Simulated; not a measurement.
# GeSe (Pnma): the dielectric response by several routes, part 2 of 2

How strongly does GeSe (Pnma) screen? Routes: perturbation theory, a sum over states and the RPA step of G0W0.

Linear response on PBE, plane waves, PAW. Known limits of the many-body steps: not at the basis limit; no spin-orbit coupling; coarse k mesh.

So far. Step 2 (Response to a homogeneous field): One over ε∞ averages 0.06, well under the quarter of exact exchange in PBE0, which by this rule of thumb may open the gap too far. Step 3 (Independent-particle spectrum): The sum gives ε∞ = 17.86, 19.58 and 18.56 without local fields.

The database entry behind the starting cell differs from later determinations by our own check (about 0.3 % short), so it need not match the best structure at ambient conditions.

In doubt: the program warns that the response may not be converged on this k-mesh (step 2), which bears on dielectric and field responses.

### 3. Independent-particle spectrum (continued)

Level of this step: independent-particle optics on PBE, plane waves, PAW.

Independent particles, no local fields, Gaussian width 0.2 eV. The ε₁ by photon energy:

```tsv
photon energy (eV)	xx	yy	zz
0.0	17.8	19.5	18.5
2.5	13.0	14.8	21.8
5.0	-4.70	-5.09	-6.47
7.5	-2.68	-2.38	-2.20
10.0	-2.29	-1.90	-1.49
12.5	-1.26	-1.12	-1.32
15.0	-0.430	-0.387	-0.415
17.5	-0.0761	-0.0605	-0.0988
20.0	0.182	0.167	0.175
22.5	0.382	0.383	0.378
25.0	0.553	0.561	0.554
```

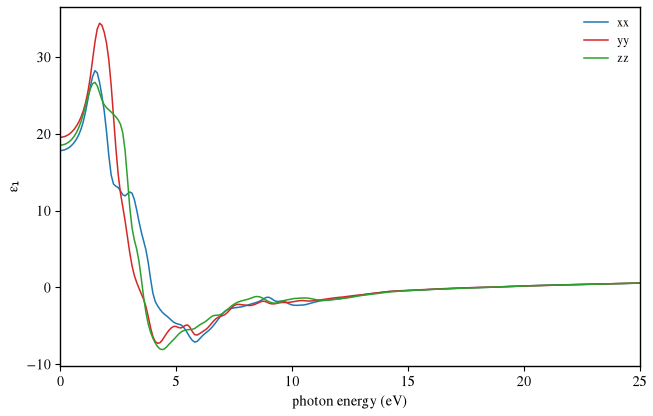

ε₁ against photon energy.

### 4. RPA screening from the G0W0 run

G0W0 replaces the xc potential by the self-energy, built once from these orbitals. Only a window of levels is corrected, while the sums run over the empty bands that the input names.

This step: G0W0 on PBE, plane waves, PAW.

File input.yaml:

```yaml
crystal:
  lattice:
    - [10.79, 0.0, 0.0]
    - [0.0, 3.82, 0.0]
    - [0.0, 0.0, 4.38]
  atoms:
    - { symbol: Ge, position: [0.121, 0.75, 0.894] }
    - { symbol: Ge, position: [0.621, 0.75, 0.606] }
    - { symbol: Ge, position: [0.379, 0.25, 0.394] }
    - { symbol: Ge, position: [0.879, 0.25, 0.106] }
    - { symbol: Se, position: [0.852, 0.75, 0.497] }
    - { symbol: Se, position: [0.352, 0.75, 0.003] }
    - { symbol: Se, position: [0.648, 0.25, 0.997] }
    - { symbol: Se, position: [0.148, 0.25, 0.503] }
kpoints:
  mp_grid: { grid: [2, 4, 4] }
hamiltonian:
  xc: pbe
scf:
  occupations: { method: fixed }
gw:
  n_empty_bands: 1073
  ecut_chi: 190.0
  qp_bands: [v2, c2]
  qp_kpoints: band_edges
  screening: { model: contour_deformation }
```

Launch:

```
> dft run input.yaml --threads 3 --pin off --max-ram 92160MiB --backend cuda --events-out ev --progress --plain --runs-dir out --devices 1 --max-vram 13GiB  # rebuilt from the run's record
```

Numbers of over 12 decimals in the logs are rounded to 6 here.

The log of the run:

```text
GPUs: using 1 of 1 available (devices: 1).
[...]
GPU FFT provider: cuFFT
GPU libraries: cuBLAS 13.8.2, cuFFT 12.4.0, cuSOLVER 12.3.4
Crystal: 8 atoms, lattice volume = 180.534 Å³
Basis set: ecut = 420 eV, 3547 PW (Γ)
Bands: 72, of which v1, the nominal top of the filled ones, is band 60 counted from 1 (59 counted from 0)
Symmetry: 8 space group operations
[...]
k-points: 18 of 32
[...]
1    62     10.4118    -9.4416    -3.7959   -13.1510  0.7701    10.3254    10.3253  root
[...]
15    59      7.2763   -15.5597     1.2135   -13.7629  0.7418     6.6841     6.6930  root
    15    60      7.2763   -15.5597     1.2135   -13.7629  0.7418     6.6841     6.6930  root
    15    61     10.3731    -9.3487    -3.7604   -12.9991  0.7678    10.2633    10.2631  root
    15    62     10.3731    -9.3487    -3.7604   -12.9991  0.7678    10.2633    10.2631  root
[key lines of the parts left out:]
SCF converged after 6 iterations
Free energy (F): -39057.959961 eV
Fermi energy:    8.793721 eV
```

The job ended after 2.6 min (1 × NVIDIA H100 80GB HBM3 (shared by 6 runs) with 3 threads of AMD EPYC 7R13 (Zen 3), shared host; peak memory 5.8 GiB).

Numbers from this step:

| Property | Result |
| --- | --- |
| bands summed | 1133 |
| RPA ε∞ on this mesh (eigenvalues) | 13.15, 14.09, 21.59 |
| plane waves in the screening matrix | 1077 |
| G0W0 gap on the mesh | 1.167 eV |
| k of the valence top | 0, 0, 0 |
| k of the conduction bottom | 0, 0, 0 |
| starting gap on the mesh | 0.7349 eV |
| least direct G0W0 gap on the computed points | 1.167 eV |

The gap on the mesh goes from 0.73 eV to 1.17 eV, a correction of +0.43 eV. Between the two edge states, bare exchange in place of the xc potential would open the gap by 4.85 eV, and correlation takes back 4.41 eV.

Mean over the mesh in bins of 0.25 1/Å. The static inverse dielectric function, diagonal by length of q+G:

```tsv
length of q+G (Å⁻¹)	static inverse dielectric function, diagonal
0.32	0.0999
0.79	0.212
0.99	0.276
1.50	0.438
1.76	0.519
2.25	0.643
2.75	0.744
3.00	0.783
3.50	0.846
3.76	0.875
4.25	0.917
4.51	0.932
5.00	0.953
5.50	0.967
5.75	0.973
6.25	0.981
6.50	0.985
6.97	0.990
```

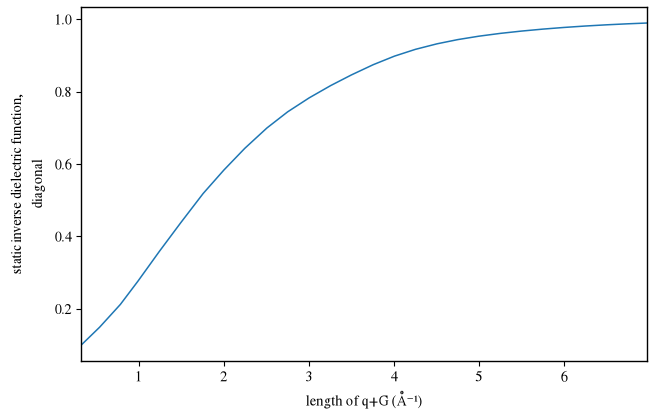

Static inverse dielectric function, diagonal, plotted against length of q+G.

### 5. The values together

Times are wall times on 1 × NVIDIA H100 80GB HBM3 (shared by 6 runs) with 3 threads of AMD EPYC 7R13 (Zen 3), shared host, good to a factor of about two.

```tsv
method	mesh	ε∞, low	middle	high	mean	time
perturbation theory (local fields and xc kernel)	2×6×6 (response on 1008 points)	16.30	17.08	18.63	17.34	2 min
sum over states (no local fields)	2×6×6	17.86	18.56	19.58	18.66	1.9 min
RPA with local fields, on the GW mesh	2×4×4	13.15	14.09	21.59	16.28	2.6 min
```

### 6. Summary of results

```json
{
 "perturbation theory (local fields and xc kernel)": "16.30, 17.08, 18.63",
 "sum over states (no local fields)": "17.86, 18.56, 19.58",
 "RPA with local fields, on the GW mesh": "13.15, 14.09, 21.59"
}
```

**Reading.** Mean Born effective charge: Ge1 2.99, Se5 -2.99 e. Distinct peaks of the ε₂ (xx) stand at 2.1 and 3.8 eV; the one at 3.8 eV is strongest. The loss function (xx) has its highest peak at 18.8 eV. The sum without local fields gives 18.66 in the mean against 17.34 by perturbation theory; local fields lower ε∞ and the xc kernel gives part of it back, though the sum also carries the error of its own mesh. The RPA values on the 2×4×4 mesh average 0.94 times those of perturbation theory (means 16.28 and 17.34, which can hide unlike anisotropies). Without the xc kernel RPA should lie a little lower, as the mean does. PBE usually puts the gap too low, which tends to raise ε∞. Ions are clamped, so the lattice part of the static constant is not in these numbers.

[Paths, hosts, dates, memory and timing lines, banners, echoed tables and standing remarks are left out of the program output.]

[Logs are printed without paths, hosts, clocks, repeated set-up lines and the standing remarks that a program may print on its own settings, such as how far it seeks lower states.]

[Runs of the session that timed out or met a known fault of the program may be left out.]

[Cells called generated may have been cut or substituted from an entry of the Crystallography Open Database or the Materials Project.]

[Hosts, paths, dates, database ids (printed as entryN), source tags and the programs' standing remarks are cut or masked in the printed files.]
